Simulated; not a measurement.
## Run report: ZnS, geometry relaxation (part 1 of 2)

System: ZnS (R3m, 10 atoms in the cell).
Method: DFT, PBE, plane-wave PAW, default files, scalar-relativistic, no spin polarisation.

The structure derives from an entry of the Crystallography Open Database. It belongs to a series of runs on one base structure; here: ions relaxed at fixed cell.

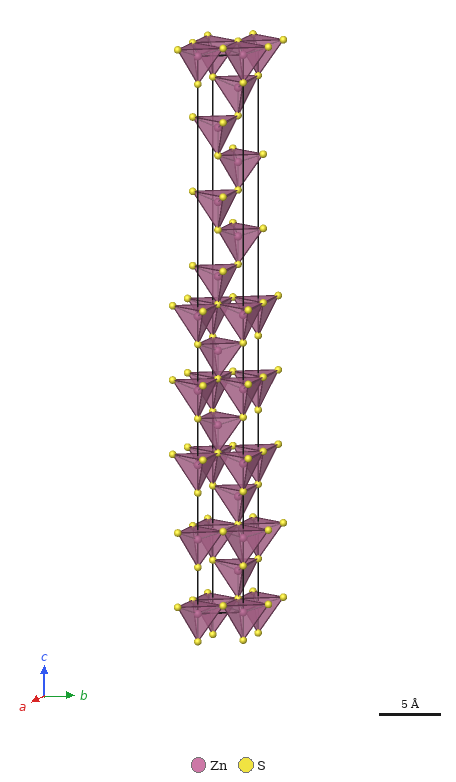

Figure 1. The starting structure (polyhedral view of the cell 3 times as large as that of the calculation, set on its symmetry axes, seen slightly off an axis; polyhedra are completed across the faces of the cell).

### Input
```yaml
crystal:
  lattice:
    - [1.915, 1.1056257655, 15.6266633333]
    - [-1.915, 1.1056257655, 15.6266633333]
    - [0.0, -2.211251531, 15.6266633333]
  atoms:
    - { symbol: Zn, position: [0.0, 0.0, 0.0] }
    - { symbol: Zn, position: [0.7333366667, 0.7333366667, 0.7333366667] }
    - { symbol: Zn, position: [0.4666633333, 0.4666633333, 0.4666633333] }
    - { symbol: Zn, position: [0.8666666667, 0.8666666667, 0.8666666667] }
    - { symbol: Zn, position: [0.6000033333, 0.6000033333, 0.6000033333] }
    - { symbol: S, position: [0.05, 0.05, 0.05] }
    - { symbol: S, position: [0.7833366667, 0.7833366667, 0.7833366667] }
    - { symbol: S, position: [0.5166633333, 0.5166633333, 0.5166633333] }
    - { symbol: S, position: [0.9166666667, 0.9166666667, 0.9166666667] }
    - { symbol: S, position: [0.6500033333, 0.6500033333, 0.6500033333] }
kpoints:
  mp_grid: { grid: [8, 8, 8] }
scf:
  occupations: { method: fermi_dirac, width: 0.01 }
hamiltonian:
  xc: pbe
  pseudopotentials: { kind: paw }
output:
  forces: true
  stress: true
  populations: true
  efg:
    quadrupole_moments_barn: { Zn: 0.122, S: -0.0694 }
    contact_densities: true
relax:
  f_tol: 0.02
  max_steps: 60
```

Command:
```bash
dft run input.yaml --threads 1 --pin off --max-ram 3072MiB --backend cpu --events-out ev --progress --plain --runs-dir out
```

### Output
```
Warning: output.stress: scf.convergence.dr2_threshold = 1e-7 eV (the SCF's general default) is looser than the 1e-9 eV advised for a printed stress (1e-10 eV for each atom of the cell: 10). What an SCF threshold leaves in a stress goes as its square root, and in the free energy as the threshold itself, and one threshold admits the most on a small cell: of the crystals measured, under no hybrid functional and no lock of the moments, on runs that ended without the residual-converged pass, on stresses that held no estimate of that error, the worst erred by over 100 MPa in a component at 1e-7 eV an atom and by under 5 at 1e-10. Every solve of this run answers to scf.convergence.dr2_threshold, and the tensor of one is reported: a single SCF on the reported geometry and on this run's grids (its basis.xc_grid and basis.ecutrho_ratio typed), with scf.convergence.dr2_threshold at 1e-9 eV or tighter, prints it and tightens no other solve. Else set scf.convergence.dr2_threshold to 1e-9 eV or tighter. The threshold is an SCF's pass mark: one that does not reach it within its budget of iterations ends unconverged, or closes short of it on a stop that the run arms, and scf.convergence.dr2_threshold's page says what that costs each kind of run
basis.fft_grid_basis auto: the FFT boxes are laid along the combinations [[1, 0, -1], [0, 1, -1], [0, 0, 1]] of the cell's own vectors, 3.830, 3.830 and 15.782 Å long. The dense box has 27×27×108 points. Along the cell's own vectors, as sized, it would have 108×108×108, 16.00 times as many. Of the 6 symmetry operations that the crystal satisfies within crystal.symmetry.tolerance (time reversal apart; of a slab, those that keep its plane) the dense box along the cell's own vectors carries 6, and the one as laid loses 4 of those. basis.fft_grid_basis: typed keeps the cell's own vectors: state it where this run's energies or levels are differenced outside the engine with another run's, or held beside a run that keeps those vectors.
Engine: dft, aarch64-unknown-linux-gnu
Pseudopotentials: kind: paw
Pseudopotential: Zn, paw, valence charge 12, recommended cutoff 420 eV (normal), Zn.paw
Pseudopotential: S, paw, valence charge 6, recommended cutoff 420 eV (normal), S.paw
Functional definition: PBE
  parameter kappa = 0.804
  parameter beta = 0.06672455060314922
  exchange = pbe_x(kappa = kappa, mu = beta*pi^2/3)
  correlation = pbe_c(beta = beta)
Crystal: 10 atoms, lattice volume = 198.516 Å³
Basis set: ecut = 420 eV, 3875 PW (Γ), FFT grids on a1−a3, a2−a3, a3, exchange–correlation on 54×54×216 points (8 copies of the dense FFT grid, shifted against one another)
Bands: 55, of which v1, the nominal top of the filled ones, is band 45 counted from 1 (44 counted from 0)
Symmetry: 6 space group operations
Space group: R3m (ITA 160), of the structure as read, at distance tolerance 5.8e-5 Å
k-points: 65 of 512 (time reversal used)
Non-local potential: Zn, projectors of the file, l = 0: 2, l = 1: 2, l = 2: 3, l = 3: 1
Non-local potential: S, projectors of the file, l = 0: 2, l = 1: 2, l = 2: 2
PAW form: soft (Blöchl's): semilocal exchange-correlation on the pseudo side does not see the compensation charge
PAW one-centre angular grid: Zn, 590 points (default); XC on 64 Gauss nodes
PAW one-centre angular grid: S, 110 points (default); XC on 64 Gauss nodes
Initial density: superposition of atomic densities (neutral atoms: chi_scale 0, normalization atom), corrected by the library's trained network
Initial wavefunctions: pseudopotential atomic-orbital guess
Functional: x = pbe(κ = 0.804, μ = 0.2195149727645171), c = pbe(β = 0.06672455060314922)
SCF iter   1: F=—  HF=-21113.634833 eV  |F-HF|=—  |Δ(HF+E_count)|=         —  Δρ=5.66e-4  dr2=1.19e-3  ethr=1.77e-3  ⟨swp⟩=9.1  Hψ=15879  notcnv=0  defer=7
preconditioner: auto → Resta (q_TF=auto, 2.391 Å⁻¹)  ε∞=6.6  [insulator: Δε(μ)=2.141 eV  Ē_g=10.606 eV  σ=0.010 eV  W_gap=1.00  n_scr=52 (ndim 8)  ℏωp=25.0 eV  f_vac=0.038  D(μ)=0.00/eV (n_scr^D=0)  ε∞_Penn≈6.6]
SCF iter   2: F=—  HF=-21113.636163 eV  |F-HF|=—  |Δ(HF+E_count)|=   1.33e-3  Δρ=4.50e-4  dr2=4.68e-4  ethr=1.32e-6  ⟨swp⟩=3.2  Hψ=8855  notcnv=0  defer=256
SCF iter   3: F=—  HF=-21113.636403 eV  |F-HF|=—  |Δ(HF+E_count)|=   2.40e-4  Δρ=3.59e-4  dr2=1.38e-4  ethr=5.21e-7  ⟨swp⟩=2.0  Hψ=6269  notcnv=0  defer=256
SCF iter   4: F=—  HF=-21113.636313 eV  |F-HF|=—  |Δ(HF+E_count)|=   9.01e-5  Δρ=7.88e-5  dr2=1.26e-5  ethr=1.53e-7  ⟨swp⟩=2.0  Hψ=5918  notcnv=0  defer=256
iter 5 did not close the SCF: its close was put off for the readings that it lacked (scf_convergence_deferred on its scf_iter line)
SCF iter   5: F=-21113.636313 eV  HF=-21113.636313 eV  |F-HF|=3.86e-7  |Δ(HF+E_count)|=   1.84e-7  Δρ=3.17e-5  dr2=3.40e-6  ethr=1.40e-8  ⟨swp⟩=2.0  Hψ=4291  notcnv=0  defer=256
SCF iter   6: F=-21113.636314 eV  HF=-21113.636314 eV  |F-HF|=5.20e-8  |Δ(HF+E_count)|=   1.31e-6  Δρ=1.14e-5  dr2=3.92e-7  ethr=3.78e-9  ⟨swp⟩=1.9  Hψ=10735  notcnv=0
SCF 1 converged in 6 iterations: F = -21113.636314 eV  dr2 = 3.92e-7
  greatest PAW one-centre occupation: 0.983 electrons in one spin orbital (limit 2), on the Zn atom at site 0 (counted from 0), in its partial waves of l = 2
relax step   1: F+E_penalty+E_count = -21113.63631395 eV  Δ(F+E_penalty+E_count) = +0.000e0 eV  max|allowed force component| = 3.585e-2 eV/Å  Δτ_max = 0.0000 Å  (6 SCF iters, dr2 threshold 1.00e-5 eV, accepted)
Initial density: handed on by an earlier stage of this run
Initial wavefunctions: those handed on with the density
iter 1 solved again at ethr=3.18e-8 eV; its pass at ethr=3.10e-3 eV (dr2=2.87e-5 eV) is discarded
SCF iter   1: F=—  HF=-21113.636442 eV  |F-HF|=—  |Δ(HF+E_count)|=         —  Δρ=1.63e-4  dr2=2.95e-5  ethr=3.18e-8  ⟨swp⟩=2.8  Hψ=12068  notcnv=0  defer=257
preconditioner: auto → Resta (q_TF=auto, 2.391 Å⁻¹)  ε∞=6.6  [insulator: Δε(μ)=2.147 eV  Ē_g=10.604 eV  σ=0.010 eV  W_gap=1.00  n_scr=52 (ndim 8)  ℏωp=25.0 eV  f_vac=0.038  D(μ)=0.00/eV (n_scr^D=0)  ε∞_Penn≈6.6]
SCF iter   2: F=—  HF=-21113.636435 eV  |F-HF|=—  |Δ(HF+E_count)|=   6.92e-6  Δρ=8.38e-5  dr2=8.29e-6  ethr=3.18e-8  ⟨swp⟩=2.4  Hψ=5952  notcnv=0  defer=257
SCF iter   3: F=—  HF=-21113.636434 eV  |F-HF|=—  |Δ(HF+E_count)|=   2.33e-7  Δρ=3.48e-5  dr2=1.94e-6  ethr=9.21e-9  ⟨swp⟩=2.1  Hψ=6029  notcnv=0  defer=257
SCF iter   4: F=—  HF=-21113.636434 eV  |F-HF|=—  |Δ(HF+E_count)|=   7.19e-7  Δρ=1.08e-5  dr2=4.46e-7  ethr=2.16e-9  ⟨swp⟩=2.0  Hψ=5916  notcnv=0  defer=257
SCF iter   5: F=-21113.636434 eV  HF=-21113.636434 eV  |F-HF|=2.47e-9  |Δ(HF+E_count)|=   4.36e-8  Δρ=2.67e-6  dr2=3.95e-8  ethr=1.11e-10  ⟨swp⟩=3.0  Hψ=14186  notcnv=0
SCF 2 converged in 5 iterations: F = -21113.636434 eV  dr2 = 3.95e-8
relax step   2: F+E_penalty+E_count = -21113.63643368 eV  Δ(F+E_penalty+E_count) = -1.197e-4 eV  max|allowed force component| = 1.245e-2 eV/Å  Δτ_max = 0.0031 Å  (5 SCF iters, accepted)
```

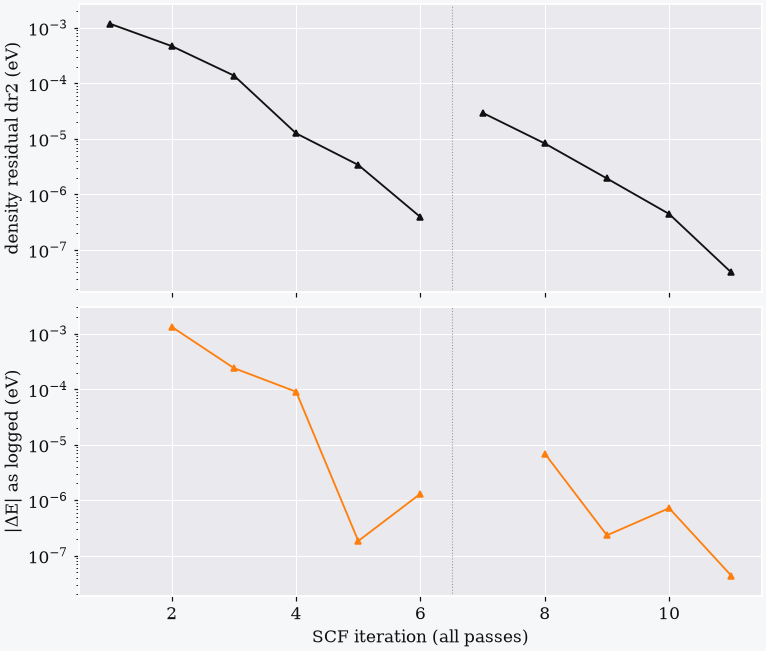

Figure 2. Convergence of the self-consistent field: density residual dr2 and size of the energy change against the SCF iteration. The dotted lines part the SCF passes of the relaxation: geometry steps, rejected trials and re-solves on a re-selected basis. The passes take 6 and 5 iterations.

```
NSCF: frozen V_eff on 65 k-points
the band table was solved once a step of the walk had ended and its energy, with any forces and stress, was formed, with the checks that follow a solve (15452 applications of the Hamiltonian). They found nothing against the state; the energy, forces and stress were not computed again (output.eigenvalues in the input reference)
SCF converged after 5 iterations
Free energy (F): -21113.636434 eV
Harris-Foulkes:  -21113.636434 eV  (|F-HF|=2.47e-9)
Internal energy: -21113.636434 eV  (E = F + TS)
E sigma→0 (E₀):  -21113.636434 eV
Fermi energy:    6.794496 eV
--- Per-component energies (eV) ---
  E_band       = 20.158256
  E_kinetic    = 1191.181632
  E_local      = -10237.726717  (includes V_loc(G=0)·N_el)
  E_nonlocal   = 3214.105832
  E_hartree    = 4281.251169
  E_xc         = -1171.708417
  E_vxc        = -697.375953  (∫ρ·V_xc dr)
  E_paw        = -12143.110587  (= ΣΔE_a)
  E_vpaw       = -2012.529034  (= ΣTr[D̂ρ^β])
  E_aug_tail   = -0.001800  (compensation charges beyond the density's cutoff)
  E_ewald      = -6247.627546
  E_smearing   = -0.000000  (= −TS)
  E_closure    = -0.000000  (closes the sum)
  Σ components = -21113.636434   (vs F -21113.636434, Δ=0.00e0)
--- Forces (eV/Å), atoms counted from 1 ---
  atom   1  Zn     0.00000000     0.00000000    -0.00630180
  atom   2  Zn    -0.00000000    -0.00000000    -0.00224689
  atom   3  Zn    -0.00000000    -0.00000000    -0.00879824
  atom   4  Zn     0.00000000     0.00000000    -0.00616397
  atom   5  Zn    -0.00000000    -0.00000000    -0.00647066
  atom   6  S      0.00000000     0.00000000     0.01245146
  atom   7  S      0.00000000     0.00000000    -0.00262914
  atom   8  S     -0.00000000    -0.00000000     0.00851185
  atom   9  S      0.00000000     0.00000000     0.00628922
  atom  10  S     -0.00000000    -0.00000000     0.00536737
  max |Σ_I F_I| component: 9.20e-6 eV/Å
--- Stress (GPa, compression-positive) ---
        1.031832       0.000000       0.000000
        0.000000       1.031832       0.000000
        0.000000       0.000000       1.484863
  P = ⅓ Tr σ = 1.1828 GPa (11.828 kbar)
```

Run time: the run behind this (10 atoms in its input) needed 4 min of wall time on one thread of Arm Neoverse N1, with a peak memory of 0.88 GiB. The host was shared, and the program was a development build.
